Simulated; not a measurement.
**Screening in ZrTiO4 (P2_12_12)**

Wanted: ε∞ of ZrTiO4 (P2_12_12) from perturbation theory, a sum over states and the RPA step of G0W0, with cost.

Main program and level: unnamed code; linear response on LDA, plane waves, PAW.

**1. Starting point**

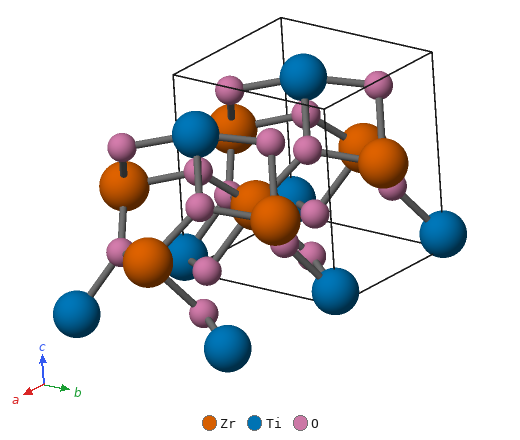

The starting structure, seen slightly off an axis (zirconium orange, titanium blue, oxygen pink). 2×1×1 cells are drawn. Some periodic images of atoms are drawn too.

The cell and positions are those that the Materials Project relaxed with its own functionals (PBE, PBE+U or r2SCAN), kept fixed.

**2. Response to a homogeneous field**

The response to a uniform field gives ε∞, a yardstick for the screening that GW builds on its mesh.

This step: dielectric response by perturbation theory, LDA, plane waves, PAW; PAW set soft_1.

Contents of input.yaml:

```yaml
crystal:
  lattice:
    - [4.74274337, 0.0, 0.0]
    - [0.0, 5.10380047, 0.0]
    - [0.0, 0.0, 5.65073233]
  atoms:
    - { symbol: Zr, position: [0.0, 0.5, 0.42203222] }
    - { symbol: Zr, position: [0.5, 0.0, 0.57796778] }
    - { symbol: Ti, position: [0.0, 0.0, 0.07107427] }
    - { symbol: Ti, position: [0.5, 0.5, 0.92892573] }
    - { symbol: O, position: [0.73671485, 0.17688986, 0.87517424] }
    - { symbol: O, position: [0.76328515, 0.67688986, 0.12482576] }
    - { symbol: O, position: [0.23671485, 0.32311014, 0.12482576] }
    - { symbol: O, position: [0.26328515, 0.82311014, 0.87517424] }
    - { symbol: O, position: [0.28320287, 0.33981253, 0.64871139] }
    - { symbol: O, position: [0.21679713, 0.83981253, 0.35128861] }
    - { symbol: O, position: [0.78320287, 0.16018747, 0.35128861] }
    - { symbol: O, position: [0.71679713, 0.66018747, 0.64871139] }
kpoints:
  mp_grid: { grid: [4, 4, 4] }
hamiltonian:
  xc: lda
  pseudopotentials: { kind: paw, paw: { folder: soft_1 }, xc_functional: pbe }
scf:
  occupations: { method: fixed }
dielectric: {}
```

Started as:

```
dft run input.yaml --threads 3 --pin off --max-ram 92160MiB --backend cuda --events-out ev --progress --plain --runs-dir out --devices 1 --max-vram 13GiB
```

Numbers of over 12 decimals in the logs are rounded to 6 here.

What it wrote:

```text
GPUs: using 1 of 1 available (devices: 1).
Engine: dft, x86_64-unknown-linux-gnu
Pseudopotentials: kind: paw
Pseudopotential: Zr, paw, valence charge 12, recommended cutoff 420 eV (normal), soft_1/Zr.paw
Pseudopotential: Ti, paw, valence charge 12, recommended cutoff 420 eV (normal), soft_1/Ti.paw
Pseudopotential: O, paw, valence charge 6, recommended cutoff 420 eV (normal), soft_1/O.paw
Functional definition: SPW92
  exchange = slater_x
  correlation = pw_c
device memory: the entry about to start is reckoned to put 2.7 GiB on a device that reports 17.1 GiB free (of which the cap on the GPU budget leaves the run 13.0 GiB)
GPU FFT provider: cuFFT
GPU libraries: cuBLAS 13.8.2, cuFFT 12.4.0, cuSOLVER 12.3.4
Crystal: 12 atoms, lattice volume = 136.782 Å³
Basis set: ecut = 420 eV, 2673 PW (Γ), exchange–correlation on 64×72×80 points (8 copies of the dense FFT grid, shifted against one another)
Bands: 60, of which v1, the nominal top of the filled ones, is band 48 counted from 1 (47 counted from 0)
Symmetry: 4 space group operations
k-points: 36 of 64 (irreducible under 1 space group operation, time reversal used)
Non-local potential: Zr, projectors of the file, l = 0: 3, l = 1: 2, l = 2: 2, l = 3: 1
Non-local potential: Ti, projectors of the file, l = 0: 3, l = 1: 2, l = 2: 3, l = 3: 1
Non-local potential: O, projectors of the file, l = 0: 2, l = 1: 2, l = 2: 1
PAW form: soft (Blöchl's): semilocal exchange-correlation on the pseudo side does not see the compensation charge
PAW frozen core: Zr, regenerated for the run's functional, and the local potential with it (the file was generated under x = pbe(κ = 0.804, μ = 0.219515), c = pbe(β = 0.066725))
PAW frozen core: Ti, regenerated for the run's functional, and the local potential with it (the file was generated under x = pbe(κ = 0.804, μ = 0.219515), c = pbe(β = 0.066725))
PAW frozen core: O, regenerated for the run's functional, and the local potential with it (the file was generated under x = pbe(κ = 0.804, μ = 0.219515), c = pbe(β = 0.066725))
PAW one-centre angular grid: Zr, 590 points (default); XC on 64 Gauss nodes
PAW one-centre angular grid: Ti, 590 points (default); XC on 64 Gauss nodes
PAW one-centre angular grid: O, 110 points (default); XC on 64 Gauss nodes
Initial density: superposition of atomic densities (chi_scale 0.1, normalization cell, long waves kept (reshape's long-wave potential 0.06 eV rms))
Initial wavefunctions: pseudopotential atomic-orbital guess
GPU buffer pool allocated for 46080 grid points (all kernels)
GPU transforms: local potential and band sums: pruned to the plane-wave sphere, on 32×36×40
Functional: x = slater, c = lda
SCF iter   1: F=—  HF=-17517.800185 eV  |F-HF|=—  |Δ(HF+E_count)|=         —  Δρ=5.66e-2  dr2=4.51e0  ethr=3.10e-3  ⟨swp⟩=3.1  Hψ=6396  notcnv=0  defer=170
preconditioner: auto → Resta (q_TF=auto, 2.572 Å⁻¹)  ε∞=5.2  [insulator: Δε(μ)=2.920 eV  Ē_g=13.427 eV  n_scr=34 (ndim 8)  ℏωp=27.7 eV  f_vac=0.000  ε∞_Penn≈5.2]
SCF iter   2: F=—  HF=-17517.181721 eV  |F-HF|=—  |Δ(HF+E_count)|=   6.18e-1  Δρ=3.26e-2  dr2=1.16e0  ethr=3.10e-3  ⟨swp⟩=2.4  Hψ=3724  notcnv=0  defer=215
SCF iter   3: F=—  HF=-17517.017833 eV  |F-HF|=—  |Δ(HF+E_count)|=   1.64e-1  Δρ=1.97e-2  dr2=6.11e-1  ethr=1.20e-3  ⟨swp⟩=2.0  Hψ=3044  notcnv=0  defer=217
SCF iter   4: F=—  HF=-17516.911790 eV  |F-HF|=—  |Δ(HF+E_count)|=   1.06e-1  Δρ=6.73e-3  dr2=6.32e-2  ethr=6.36e-4  ⟨swp⟩=2.0  Hψ=3305  notcnv=0  defer=277
SCF iter   5: F=—  HF=-17516.904234 eV  |F-HF|=—  |Δ(HF+E_count)|=   7.56e-3  Δρ=2.62e-3  dr2=7.68e-3  ethr=6.58e-5  ⟨swp⟩=2.2  Hψ=3066  notcnv=0  defer=360
SCF iter   6: F=—  HF=-17516.904241 eV  |F-HF|=—  |Δ(HF+E_count)|=   7.82e-6  Δρ=6.14e-4  dr2=5.82e-4  ethr=8.00e-6  ⟨swp⟩=2.5  Hψ=3263  notcnv=0  defer=360
SCF iter   7: F=—  HF=-17516.904370 eV  |F-HF|=—  |Δ(HF+E_count)|=   1.29e-4  Δρ=1.92e-4  dr2=5.56e-5  ethr=6.06e-7  ⟨swp⟩=2.0  Hψ=2802  notcnv=0  defer=360
SCF iter   8: F=—  HF=-17516.904057 eV  |F-HF|=—  |Δ(HF+E_count)|=   3.13e-4  Δρ=3.70e-5  dr2=1.78e-6  ethr=5.79e-8  ⟨swp⟩=2.0  Hψ=2705  notcnv=0  defer=206
SCF iter   9: F=—  HF=-17516.904561 eV  |F-HF|=—  |Δ(HF+E_count)|=   5.05e-4  Δρ=8.33e-6  dr2=9.68e-8  ethr=1.85e-9  ⟨swp⟩=2.3  Hψ=3184  notcnv=0  defer=206
SCF iter  10: F=—  HF=-17516.904561 eV  |F-HF|=—  |Δ(HF+E_count)|=   5.58e-9  Δρ=1.72e-6  dr2=3.17e-9  ethr=1.01e-10  ⟨swp⟩=2.0  Hψ=2837  notcnv=0  defer=206
SCF iter  11: F=—  HF=-17516.904561 eV  |F-HF|=—  |Δ(HF+E_count)|=  1.31e-10  Δρ=6.59e-7  dr2=5.85e-10  ethr=3.30e-12  ⟨swp⟩=2.0  Hψ=3314  notcnv=0  defer=206
SCF iter  12: F=-17516.904561 eV  HF=-17516.904561 eV  |F-HF|=0.00e0  |Δ(HF+E_count)|=  8.37e-11  Δρ=9.55e-8  dr2=1.11e-11  ethr=1.00e-12  ⟨swp⟩=10.1  Hψ=8062  notcnv=0
SCF 1 converged in 12 iterations: F = -17516.904561 eV  dr2 = 1.11e-11
  greatest PAW one-centre occupation: 0.998 electrons in one spin orbital (limit 2), on the Ti atom at site 3 (counted from 0), in its partial waves of l = 0
the response reads at least the filled bands of the reference SCF and the lowest empty band at each k-point, and that SCF's band table does not vouch for those bands. The notice of the band table in this run's record says why
device memory: the entry about to start is reckoned to put 0.1 GiB (of the 0.2 GiB reckoned in all, the device holds 0.1 GiB already) on a device that reports 17.0 GiB free (of which the cap on the GPU budget leaves the run 12.9 GiB)
device memory: the entry about to start is reckoned to put 2.1 GiB (of the 2.2 GiB reckoned in all, the device holds 0.1 GiB already) on a device that reports 17.0 GiB free (of which the cap on the GPU budget leaves the run 12.9 GiB)
DFPT response loops at Γ: preconditioner auto → Resta (q_TF=auto, 2.572 Å⁻¹)  ε∞=4.7 (no band partly filled); β = 1.00, the filter's whole step (`scf.mixing.beta` (0.50) is not read by the response loops at its default; to damp them type it under 1.00, their step now; it binds the ground state too); Broyden in place of MSR1
── the response to a field inside a basis, on 4×4×4 k-points: an SCF that follows is theirs, and a resumed run solves both again ──
device memory: the entry about to start is reckoned to put 0.3 GiB on a device that reports 22.0 GiB free (of which the cap on the GPU budget leaves the run 12.9 GiB)
GPU FFT provider: cuFFT
GPU libraries: cuBLAS 13.8.2, cuFFT 12.4.0, cuSOLVER 12.3.4
Bands: 49, of which v1, the nominal top of the filled ones, is band 48 counted from 1 (47 counted from 0)
k-points: 8 of 64 (time reversal used)
Initial density: handed on by an earlier stage of this run
Initial wavefunctions: pseudopotential atomic-orbital guess (no wavefunctions were taken with the density)
GPU buffer pool allocated for 46080 grid points (all kernels)
GPU transforms: band sums: pruned to the plane-wave sphere, on 32×36×40
Eigensolver: Dense (8 Hₖ)
SCF iter   1: F=—  HF=-17516.794654 eV  |F-HF|=—  |Δ(HF+E_count)|=         —  Δρ=6.05e-4  dr2=1.27e-4  ethr=1.00e-1
preconditioner: auto → Resta (q_TF=auto, 2.572 Å⁻¹)  ε∞=6.6  [insulator: Δε(μ)=2.847 eV  Ē_g=11.647 eV  n_scr=34 (ndim 8)  ℏωp=27.7 eV  f_vac=0.015  ε∞_Penn≈6.6]
SCF iter   2: F=—  HF=-17516.794651 eV  |F-HF|=—  |Δ(HF+E_count)|=   2.52e-6  Δρ=2.87e-4  dr2=4.78e-5  ethr=1.32e-7
SCF iter   3: F=—  HF=-17516.794652 eV  |F-HF|=—  |Δ(HF+E_count)|=   8.18e-7  Δρ=1.56e-4  dr2=1.27e-5  ethr=4.97e-8
SCF iter   4: F=—  HF=-17516.794652 eV  |F-HF|=—  |Δ(HF+E_count)|=   8.34e-8  Δρ=4.33e-5  dr2=2.18e-6  ethr=1.32e-8
SCF iter   5: F=—  HF=-17516.794652 eV  |F-HF|=—  |Δ(HF+E_count)|=   3.20e-7  Δρ=1.36e-5  dr2=2.27e-7  ethr=2.28e-9
SCF iter   6: F=-17516.794652 eV  HF=-17516.794652 eV  |F-HF|=3.71e-9  |Δ(HF+E_count)|=   2.14e-8  Δρ=4.25e-6  dr2=2.41e-8  ethr=2.36e-10
SCF 1 converged in 6 iterations: F = -17516.794652 eV  dr2 = 2.41e-8
  greatest PAW one-centre occupation: 0.998 electrons in one spin orbital (limit 2), on the Ti atom at site 2 (counted from 0), in its partial waves of l = 0
device memory: the entry about to start is reckoned to put 0.1 GiB on a device that reports 18.0 GiB free (of which the cap on the GPU budget leaves the run 12.9 GiB)
device memory: the entry about to start is reckoned to put 1.9 GiB on a device that reports 17.9 GiB free (of which the cap on the GPU budget leaves the run 12.8 GiB)
DFPT response loops at Γ: preconditioner auto → Resta (q_TF=auto, 2.572 Å⁻¹)  ε∞=4.6 (no band partly filled); β = 1.00, the filter's whole step (`scf.mixing.beta` (0.50) is not read by the response loops at its default; to damp them type it under 1.00, their step now; it binds the ground state too); Broyden in place of MSR1
SCF converged after 12 iterations
Free energy (F): -17516.904561 eV
Harris-Foulkes:  -17516.904561 eV  (|F-HF|=0.00e0)
Internal energy: -17516.904561 eV  (E = F + TS)
E sigma→0 (E₀):  -17516.904561 eV
Fermi energy:    8.625358 eV
--- Per-component energies (eV) ---
  E_band       = -637.262568
  E_kinetic    = 2527.393224
  E_local      = -5803.992636  (includes V_loc(G=0)·N_el)
  E_nonlocal   = 707.940157
  E_hartree    = 2100.320612
  E_xc         = -1102.559877
  E_vxc        = -1381.668895  (∫ρ·V_xc dr)
  E_paw        = -8911.389542  (= ΣΔE_a)
  E_vpaw       = -887.581706  (= ΣTr[D̂ρ^β])
  E_aug_tail   = 0.006142  (compensation charges beyond the density's cutoff)
  E_ewald      = -7036.790716
  E_core_change = 2.168073  (= ΣΔE_core)
  E_smearing   = -0.000000  (= −TS)
  E_closure    = -0.000000  (closes the sum)
  Σ components = -17516.904561   (vs F -17516.904561, Δ=0.00e0)
--- Band table (eV; the first three rows and the last of 36) ---
  k-point 0: bands = [... 44 lower, 8.1685, 8.3061, 8.5737, 8.6254, 11.2992, 11.6146, 11.6784, 12.1844, ... 8 higher]
  k-point 1: bands = [... 44 lower, 7.9477, 8.1289, 8.5455, 8.5693, 11.3331, 11.6961, 11.7924, 12.2293, ... 8 higher]
  k-point 2: bands = [... 44 lower, 7.7154, 7.7757, 8.4794, 8.5725, 11.3752, 11.8185, 11.9630, 12.1297, ... 8 higher]
  k-point 35: bands = [... 44 lower, 7.8840, 7.8840, 7.9130, 7.9130, 11.7871, 11.7871, 11.8280, 11.8280, ... 8 higher]
--- Dielectric response (ions clamped): 3 representative field directions + reference, inside a basis on a mesh of 64 k-points (Σ response iterations 21) ---
  ε∞ (high-frequency dielectric tensor):
        6.621400    -0.000000     0.000000
       -0.000000     6.494768    -0.000000
        0.000000    -0.000000     5.834248
  Born effective charges Z* (e; rows j = field, columns β = displacement):
    site 0:
         5.75261   -0.60523   -0.00000
         0.17875    5.91266   -0.00000
        -0.00000   -0.00000    5.75418
    site 1:
         5.75261    0.60523    0.00000
        -0.17875    5.91266   -0.00000
         0.00000   -0.00000    5.75418
    site 2:
         6.65939   -0.20142    0.00000
        -0.49436    6.59668   -0.00000
        -0.00000   -0.00000    5.17200
    site 3:
         6.65939    0.20142    0.00000
         0.49436    6.59668   -0.00000
         0.00000   -0.00000    5.17200
    site 4:
        -3.30587    1.45029   -1.36715
         1.39517   -3.18560    0.18511
        -1.19740    0.16188   -2.56999
    site 5:
        -3.30587   -1.45029   -1.36715
        -1.39517   -3.18560   -0.18511
        -1.19740   -0.16188   -2.56999
    site 6:
        -3.30587   -1.45029    1.36715
        -1.39517   -3.18560    0.18511
         1.19740    0.16188   -2.56999
    site 7:
        -3.30587    1.45029    1.36715
         1.39517   -3.18560   -0.18511
         1.19740   -0.16188   -2.56999
    site 8:
        -2.90013    1.01946   -1.27729
         0.87625   -3.06907   -0.35050
        -1.23867   -0.12372   -2.89310
    site 9:
        -2.90013   -1.01946   -1.27729
        -0.87625   -3.06907    0.35050
        -1.23867    0.12372   -2.89310
    site 10:
        -2.90013   -1.01946    1.27729
        -0.87625   -3.06907   -0.35050
         1.23867   -0.12372   -2.89310
    site 11:
        -2.90013    1.01946    1.27729
         0.87625   -3.06907    0.35050
         1.23867    0.12372   -2.89310
  Z* charge neutrality: 4.288e-3 e pre-enforcement
  solved inside a basis spanned on kpoints, on 4×4×4 k-points, its susceptibility summed on 6×6×6: ε∞ is read to err by 2.6e-2, Z* by 3.4e-2 e (field_mesh: kpoints solves on kpoints); Z* is corrected for what the basis lacks
```

It took 73 s on 1 × NVIDIA H100 80GB HBM3 (shared by 6 runs) with 3 threads of AMD EPYC 7R13 (Zen 3), shared host; peak memory 2.4 GiB; 2.5 min of CPU time.

Numbers from this step:

| Quantity | Value |
| --- | --- |
| stated error of ε∞ | 0.026 |

One over ε∞ averages 0.16, under the quarter of exact exchange in PBE0, which by this rule of thumb may open the gap too far.

High-frequency dielectric tensor:

```
6.62 0.00 0.00
0.00 6.49 0.00
0.00 0.00 5.83
```

Born effective charge (e), principal values of the symmetric part by kind of site:

| atom | atoms with these values | low | middle | high | mean |
| --- | --- | --- | --- | --- | --- |
| Zr1 | 2 | 5.60 | 5.75 | 6.06 | 5.81 |
| Ti3 | 2 | 5.17 | 6.28 | 6.98 | 6.14 |
| O5 | 4 | -5.13 | -2.69 | -1.24 | -3.02 |
| O9 | 4 | -4.39 | -3.23 | -1.24 | -2.95 |

In full for Zr1:

```
 5.75 -0.61  0.00
 0.18  5.91  0.00
 0.00  0.00  5.75
```

**3. Independent-particle spectrum**

The independent-particle spectrum shows where the oscillator strength lies, before excitons and local fields.

This step: independent-particle optics on LDA, plane waves, PAW; PAW set soft_1.

Changes to input.yaml since step 2:

```diff
@@ -19,3 +19,3 @@
 kpoints:
-  mp_grid: { grid: [4, 4, 4] }
+  mp_grid: { grid: [6, 4, 4] }
 hamiltonian:
@@ -25,2 +25,4 @@
   occupations: { method: fixed }
-dielectric: {}
+  n_extra_bands: 93
+output:
+  optics: { e_range: [0, 25], de: 0.1, sigma: 0.2 }
```

What it wrote:

```text
[...]
GPUs: using 1 of 1 available (devices: 1).
[...]
GPU FFT provider: cuFFT
GPU libraries: cuBLAS 13.8.2, cuFFT 12.4.0, cuSOLVER 12.3.4
Crystal: 12 atoms, lattice volume = 136.782 Å³
Basis set: ecut = 420 eV, 2673 PW (Γ)
Bands: 141, of which v1, the nominal top of the filled ones, is band 48 counted from 1 (47 counted from 0)
Symmetry: 4 space group operations
[...]
k-points: 36 of 96 (time reversal used)
[...]
GPU buffer pool allocated for 46080 grid points (all kernels)
[...]
SCF iter   1: F=—  HF=-17517.804179 eV  |F-HF|=—  |Δ(HF+E_count)|=         —  Δρ=5.66e-2  dr2=4.53e0  ethr=3.10e-3  ⟨swp⟩=4.0  Hψ=17379  notcnv=0  defer=3159
[...]
SCF iter  13: F=-17516.904799 eV  HF=-17516.904799 eV  |F-HF|=7.28e-12  |Δ(HF+E_count)|=  7.28e-12  Δρ=8.37e-8  dr2=8.56e-12  ethr=1.00e-12  ⟨swp⟩=12.1  Hψ=34102  notcnv=0
SCF 1 converged in 13 iterations: F = -17516.904799 eV  dr2 = 8.56e-12
[...]
Optics k sum: 0 of 36 k-points
Optics k sum: 2 of 36 k-points
[...]
Optics k sum: 36 of 36 k-points
[...]
SCF converged after 13 iterations
Free energy (F): -17516.904799 eV
[...]
Internal energy: -17516.904799 eV  (E = F + TS)
E sigma→0 (E₀):  -17516.904799 eV
Fermi energy:    8.625329 eV
[...]
--- Band table (eV; the first three rows and the last of 36) ---
  k-point 0: bands = [... 44 lower, 8.1685, 8.3061, 8.5737, 8.6253, 11.2992, 11.6147, 11.6785, 12.1845, ... 89 higher]
  k-point 1: bands = [... 44 lower, 7.9477, 8.1289, 8.5455, 8.5693, 11.3332, 11.6961, 11.7924, 12.2294, ... 89 higher]
  k-point 2: bands = [... 44 lower, 7.7154, 7.7757, 8.4794, 8.5725, 11.3753, 11.8186, 11.9630, 12.1298, ... 89 higher]
  k-point 35: bands = [... 44 lower, 7.8840, 7.8840, 7.9130, 7.9130, 11.7871, 11.7871, 11.8281, 11.8281, ... 89 higher]
```

Wall time 89 s (1 × NVIDIA H100 80GB HBM3 (shared by 6 runs) with 3 threads); peak memory 2.9 GiB; 2.6 min of CPU time.

Numbers from this step:

```
ε∞ without local fields (xx, yy, zz)                                   : 6.879, 6.712, 6.148
electrons in the f-sum (xx, yy, zz)                                    : 65.24, 65.64, 65.28
bands in the explicit sum (the static value is completed to all bands) : 141
```

The sum gives ε∞ = 6.88, 6.71 and 6.15 without local fields.

The ε₂ has structure finer than the step of the table below, so its rows give means over 2 eV, whole bins alone (the curve runs from 0 to 25 eV). Peaks (eV: height): xx 4.2: 8.32, 5.7: 7.25; yy 4.1: 8.72, 6.3: 7.84, 9.8: 4.88; zz 4.2: 8.64, 6.3: 7.19.

Independent particles, no local fields, Gaussian width 0.2 eV. ε₂ against photon energy; means over each step:

| photon energy (eV) | xx | yy | zz |
| --- | --- | --- | --- |
| 2 | 0.412 | 0.104 | 0.0419 |
| 4 | 6.66 | 6.10 | 5.27 |
| 6 | 6.49 | 6.67 | 5.98 |
| 8 | 4.16 | 4.91 | 4.46 |
| 10 | 3.42 | 4.17 | 3.79 |
| 12 | 1.98 | 1.77 | 1.90 |
| 14 | 1.25 | 1.16 | 1.13 |
| 16 | 1.22 | 1.35 | 1.21 |
| 18 | 1.52 | 1.41 | 1.35 |
| 20 | 1.41 | 1.38 | 1.64 |
| 22 | 1.28 | 1.18 | 1.18 |
| 24 | 0.762 | 0.752 | 0.804 |

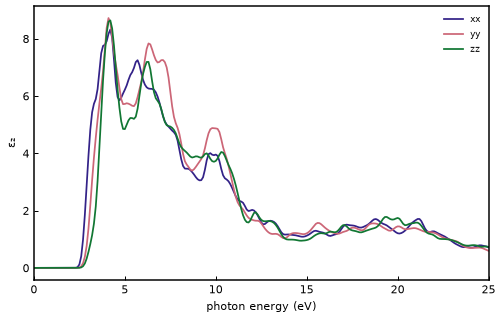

ε₂ against photon energy.

(Part 1 of 2 ends here.)

[Paths, hosts, dates, memory and timing lines, banners, echoed tables and standing remarks are left out of the program output.]

[Logs are printed without paths, hosts, clocks, repeated set-up lines and the standing remarks that a program may print on its own settings, such as how far it seeks lower states.]

[Runs of the session that timed out or met a known fault of the program may be left out.]

[Cells called generated may have been cut or substituted from an entry of the Crystallography Open Database or the Materials Project.]

[Hosts, paths, dates, database ids (printed as entryN), source tags and the programs' standing remarks are cut or masked in the printed files.]
